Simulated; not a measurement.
# CH5B2FO: single points with varied inputs

Aim: run CH5B2FO under a spread of inputs, and see what each costs and gives.

Program: an electronic-structure code, Gaussian basis. Level of theory: the settings change from run to run. These are calculated values, not measurements.

**1. The geometry**

The structure was relaxed beforehand with PBE0-D4 in a triple-zeta def2 set.

SMILES `BCB(O)F`, 10 atoms, charge 0, spin multiplicity 1.

Atoms are counted from 1 here; the program's logs count them from 0.

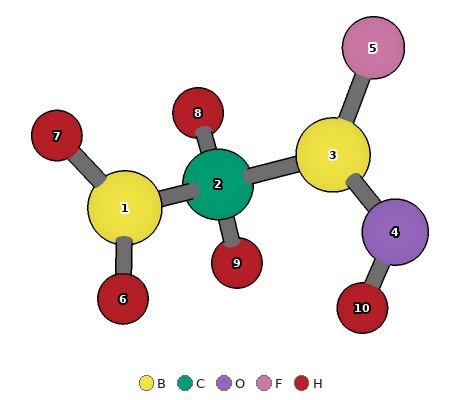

The geometry (boron yellow, carbon teal, oxygen purple, fluorine pink, hydrogen red); atoms are numbered from 1 in the order of the file.

Coordinates:

```xyz
10
CH5B2FO
B    -1.2804    0.4300   -0.3598
C    -0.0493   -0.4516   -0.6633
B     1.1272    0.0893    0.2473
O     1.1789   -0.0442    1.5920
F     2.1458    0.7350   -0.3079
H    -1.9186    0.2442    0.6397
H    -1.5883    1.3435   -1.0678
H     0.2760   -0.4252   -1.7037
H    -0.2223   -1.4846   -0.3383
H     0.4142   -0.4875    1.9648
```

**2. B3LYP5/def2-TZVPP**

Set apart from the defaults: high accuracy.

File in.yaml:

```yaml
crystal:
  periodic: [false, false, false]
  atoms:
    - {symbol: B, position_ang: [-1.280416, 0.429971, -0.359832]}
    - {symbol: C, position_ang: [-0.049317, -0.451635, -0.663306]}
    - {symbol: B, position_ang: [1.127189, 0.089329, 0.247315]}
    - {symbol: O, position_ang: [1.178927, -0.044194, 1.592030]}
    - {symbol: F, position_ang: [2.145759, 0.735013, -0.307933]}
    - {symbol: H, position_ang: [-1.918600, 0.244164, 0.639662]}
    - {symbol: H, position_ang: [-1.588257, 1.343518, -1.067828]}
    - {symbol: H, position_ang: [0.275980, -0.425225, -1.703696]}
    - {symbol: H, position_ang: [-0.222327, -1.484644, -0.338334]}
    - {symbol: H, position_ang: [0.414162, -0.487497, 1.964823]}
basis:
  gaussian: {orbitals: def2-TZVPP}
hamiltonian: {xc: {name: B3LYP5}}
accuracy: high
output: {forces: true}
```

Launch:

```bash
dft run in.yaml --threads 2 --pin off --events-out ev --progress --plain --max-ram 4352MiB
```

Log (excerpt; [...] marks lines left out):

```text
Functional definition: B3LYP5
  name "B3LYP5"
  cite "Stephens, Devlin, Chabalowski & Frisch, J. Phys. Chem. 98, 11623 (1994) doi:10.1021/j100096a001"
  cite "Becke, Phys. Rev. A 38, 3098 (1988) doi:10.1103/PhysRevA.38.3098"
  cite "Lee, Yang & Parr, Phys. Rev. B 37, 785 (1988) doi:10.1103/PhysRevB.37.785"
  cite "Vosko, Wilk & Nusair, Can. J. Phys. 58, 1200 (1980) doi:10.1139/p80-159"
[...]
3948 factors; integrals over basis functions are off by at most 6.0e-9 eV
[...]
mean field -7237.54112321 eV, -265.9747304965 hartree, gradient 6.1e-8 eV, S^2 0.000000; 0 other end points of the search recorded, 0 dependent functions left out
[...]
reference -7237.54116653 eV, -265.9747320883 hartree; 19, 19 occupied and 206, 206 virtual orbitals, 3948 factors
Total energy: -7237.54116653 eV, -265.9747320883 hartree
Atom 0 at    -1.280416     0.429971    -0.359832 Å, force    -0.186610     0.097127    -0.000427 eV/Å
Atom 1 at    -0.049317    -0.451635    -0.663306 Å, force    -0.012992    -0.062863    -0.046763 eV/Å
Atom 2 at     1.127189     0.089329     0.247315 Å, force    -0.041510    -0.064019    -0.031600 eV/Å
Atom 3 at     1.178927    -0.044194     1.592030 Å, force    -0.006201    -0.022592     0.151315 eV/Å
Atom 4 at     2.145759     0.735013    -0.307933 Å, force     0.202686     0.129487    -0.109520 eV/Å
Atom 5 at    -1.918600     0.244164     0.639662 Å, force     0.052476     0.024644    -0.100681 eV/Å
Atom 6 at    -1.588257     1.343518    -1.067828 Å, force     0.021645    -0.083341     0.073729 eV/Å
Atom 7 at     0.275980    -0.425225    -1.703696 Å, force    -0.026046    -0.024684     0.034070 eV/Å
Atom 8 at    -0.222327    -1.484644    -0.338334 Å, force     0.001662     0.022752    -0.045529 eV/Å
Atom 9 at     0.414162    -0.487497     1.964823 Å, force    -0.005109    -0.016511     0.075406 eV/Å
Dipole moment:    -0.346578    -0.356058     0.046915 e Å
```

Run time: 18 s. Hardware: 2 threads of INTEL XEON PLATINUM 8581C at 2.30GHz, shared host; peak memory 1.4 GiB.

Largest force 0.264 eV/Å, dipole 2.40 D.

**3. r2SCANh/def2-SVP**

This run has charge -1, multiplicity 2, high accuracy.

Changes to in.yaml since step 2:

```diff
@@ -14,4 +14,6 @@
 basis:
-  gaussian: {orbitals: def2-TZVPP}
-hamiltonian: {xc: {name: B3LYP5}}
+  gaussian: {orbitals: def2-SVP}
+total_charge: -1
+magnetization: {spin_polarized: true, initial_magnetization: 1}
+hamiltonian: {xc: {name: r2SCANh}}
 accuracy: high
```

Same command.

Log (excerpt; [...] marks lines left out):

```text
Functional definition: r2SCANh
  name "r2SCANh"
  cite "Bursch, Neugebauer, Ehlert & Grimme, J. Chem. Phys. 156, 134105 (2022) doi:10.1063/5.0086040"
  cite "Furness, Kaplan, Ning, Perdew & Sun, J. Phys. Chem. Lett. 11, 8208 (2020) doi:10.1021/acs.jpclett.0c02405"
  cite "Furness, Kaplan, Ning, Perdew & Sun, J. Phys. Chem. Lett. 11, 9248 (2020) doi:10.1021/acs.jpclett.0c03077"
  parent r2scan
[...]
2259 factors; integrals over basis functions are off by at most 3.6e-9 eV
[...]
mean field -7227.87533341 eV, -265.6195192729 hartree, gradient 2.3e-8 eV, S^2 0.757226; 0 other end points of the search recorded, 0 dependent functions left out
[...]
reference -7227.87533538 eV, -265.6195193453 hartree; 20, 19 occupied and 75, 76 virtual orbitals, 2259 factors
Total energy: -7227.87533538 eV, -265.6195193453 hartree
Atom 0 at    -1.280416     0.429971    -0.359832 Å, force    -0.762580     0.880631     0.265849 eV/Å
Atom 1 at    -0.049317    -0.451635    -0.663306 Å, force     2.021108    -0.776125     0.611222 eV/Å
Atom 2 at     1.127189     0.089329     0.247315 Å, force    -2.261647    -0.465779    -1.111046 eV/Å
Atom 3 at     1.178927    -0.044194     1.592030 Å, force     0.733454    -0.045016     1.168034 eV/Å
Atom 4 at     2.145759     0.735013    -0.307933 Å, force     1.173598     0.728787    -0.183914 eV/Å
Atom 5 at    -1.918600     0.244164     0.639662 Å, force    -0.392036    -0.147389     0.644225 eV/Å
Atom 6 at    -1.588257     1.343518    -1.067828 Å, force    -0.166631     0.577413    -0.421997 eV/Å
Atom 7 at     0.275980    -0.425225    -1.703696 Å, force     0.059540    -0.176594    -0.468290 eV/Å
Atom 8 at    -0.222327    -1.484644    -0.338334 Å, force    -0.154053    -0.657784    -0.173124 eV/Å
Atom 9 at     0.414162    -0.487497     1.964823 Å, force    -0.250752     0.081858    -0.330958 eV/Å
Dipole moment:     1.086929    -0.483811     0.430979 e Å
```

Wall time 8.5 s (2 threads of INTEL XEON PLATINUM 8581C at 2.30GHz, shared host); peak memory 0.68 GiB.

Largest force 2.563 eV/Å, ⟨S²⟩ 0.757.

**4. SPW92/x2c-TZVPPall**

Set apart from the defaults: charge -1, multiplicity 2, density fitting with def2-universal-jkfit, high accuracy.

Changes to in.yaml since step 3:

```diff
@@ -14,7 +14,6 @@
 basis:
-  gaussian: {orbitals: def2-SVP}
+  gaussian: {orbitals: x2c-TZVPPall, fitting: {mean_field: def2-universal-jkfit}}
 total_charge: -1
 magnetization: {spin_polarized: true, initial_magnetization: 1}
-hamiltonian: {xc: {name: r2SCANh}}
+hamiltonian: {xc: {name: SPW92}}
 accuracy: high
-output: {forces: true}
```

Same command.

Log:

```text
Functional definition: SPW92
  name "SPW92"
  cite "Dirac, Proc. Camb. Phil. Soc. 26, 376 (1930) doi:10.1017/S0305004100016108"
  cite "Slater, Phys. Rev. 81, 385 (1951) doi:10.1103/PhysRev.81.385"
  cite "Perdew & Wang, Phys. Rev. B 45, 13244 (1992) doi:10.1103/PhysRevB.45.13244"
  exchange = slater_x
  correlation = pw_c
469 factors; integrals over basis functions are off by at most 1.7e0 eV
mean field evaluation 1: about -7175.7015 eV, gradient 4.8e1 eV
mean field evaluation 2: about -7123.0649 eV, gradient 1.0e2 eV
mean field evaluation 4: about -7186.4928 eV, gradient 1.6e1 eV
mean field evaluation 8: about -7187.4548 eV, gradient 3.0e-1 eV
mean field evaluation 16: about -7187.4552 eV, gradient 9.1e-5 eV
mean field -7187.45517748 eV, -264.1341059402 hartree, gradient 7.1e-8 eV, S^2 0.751401; 1 other end points of the search recorded, 0 dependent functions left out
reference -7187.45518144 eV, -264.1341060860 hartree; 20, 19 occupied and 205, 206 virtual orbitals, 469 factors
Total energy: -7187.45518144 eV, -264.1341060860 hartree
Relativity: scalar
```

It took 2.8 s on 2 threads of INTEL XEON PLATINUM 8581C at 2.30GHz, shared host.

⟨S²⟩ 0.751.

**5. B97M-V/x2c-TZVPPall**

Set apart from the defaults: atoms shaken by 0.08 Å, density fitting with def2-universal-jkfit, the search for lower states set to full.

File in.yaml:

```yaml
crystal:
  periodic: [false, false, false]
  atoms:
    - {symbol: B, position_ang: [-1.197689, 0.457700, -0.295670]}
    - {symbol: C, position_ang: [-0.152739, -0.435728, -0.672882]}
    - {symbol: B, position_ang: [1.010157, 0.011632, 0.238949]}
    - {symbol: O, position_ang: [1.144510, -0.061492, 1.475178]}
    - {symbol: F, position_ang: [2.268843, 0.784182, -0.293067]}
    - {symbol: H, position_ang: [-1.787157, 0.200718, 0.791975]}
    - {symbol: H, position_ang: [-1.606354, 1.342531, -0.945298]}
    - {symbol: H, position_ang: [0.299285, -0.220556, -1.797335]}
    - {symbol: H, position_ang: [-0.209422, -1.472666, -0.427661]}
    - {symbol: H, position_ang: [0.318356, -0.351161, 2.074314]}
basis:
  gaussian: {orbitals: x2c-TZVPPall, fitting: {mean_field: def2-universal-jkfit}}
hamiltonian: {xc: {name: B97M-V}}
scf: {lower_state_search: full}
output: {forces: true}
```

The command is unchanged.

Log (excerpt; [...] marks lines left out):

```text
Functional definition: B97M-V
  name "B97M-V"
  cite "Mardirossian & Head-Gordon, J. Chem. Phys. 142, 074111 (2015) doi:10.1063/1.4907719"
  cite "Becke, J. Chem. Phys. 107, 8554 (1997) doi:10.1063/1.475007"
  cite "Vydrov & Van Voorhis, J. Chem. Phys. 133, 244103 (2010) doi:10.1063/1.3521275"
  # Of w^i u^j: cxij and so on, Table III.
[...]
  gx(w, u) = cx00 + cx01*u + cx02*u^2 + (cx10 + cx11*u)*w
  gss(w, u) = css00 + css02*u^2 + css10*w + (css32*w^3 + css42*w^4)*u^2
  gos(w, u) = cos00 + cos01*u + cos03*u^3 + cos10*w + cos32*w^3*u^2
[...]
      + integral(e_c_pw_mod_opposite_spin*gos(b97_w_opposite, b97_u_opposite)) + vv10(b, c)
469 factors; integrals over basis functions are off by at most 1.7e0 eV
[...]
mean field -7242.69950599 eV, -266.1642975670 hartree, gradient 3.6e-5 eV, S^2 0.000000; 0 other end points of the search recorded, 0 dependent functions left out
[...]
Relativity: scalar
Atom 0 at    -1.197689     0.457700    -0.295670 Å, force    -3.585810     0.756205     1.948971 eV/Å
Atom 1 at    -0.152739    -0.435728    -0.672882 Å, force     4.227442    -0.167478    -4.548477 eV/Å
Atom 2 at     1.010157     0.011632     0.238949 Å, force     3.656649     3.003378    -5.119570 eV/Å
Atom 3 at     1.144510    -0.061492     1.475178 Å, force    -2.576531    -1.454710     7.484974 eV/Å
Atom 4 at     2.268843     0.784182    -0.293067 Å, force    -3.625887    -2.293549     0.764789 eV/Å
Atom 5 at    -1.787157     0.200718     0.791975 Å, force     0.484226     0.455064    -0.825000 eV/Å
Atom 6 at    -1.606354     1.342531    -0.945298 Å, force     0.080071     0.508017    -0.060515 eV/Å
Atom 7 at     0.299285    -0.220556    -1.797335 Å, force    -1.268706    -0.992361     2.751189 eV/Å
Atom 8 at    -0.209422    -1.472666    -0.427661 Å, force    -0.310317    -0.706820    -0.007222 eV/Å
Atom 9 at     0.318356    -0.351161     2.074314 Å, force     2.918864     0.892255    -2.389139 eV/Å
Dipole moment:    -0.514219    -0.478279     0.226111 e Å
```

Run time: 6 s. Hardware: 2 threads of INTEL XEON PLATINUM 8581C at 2.30GHz, shared host.

Largest force 8.049 eV/Å, dipole 3.54 D.

(Continued in part 2 of 2.)

Hardware used for the timed runs behind this: 2 threads of Intel Xeon Platinum 8581C. The machines were shared, and the program was a development build.
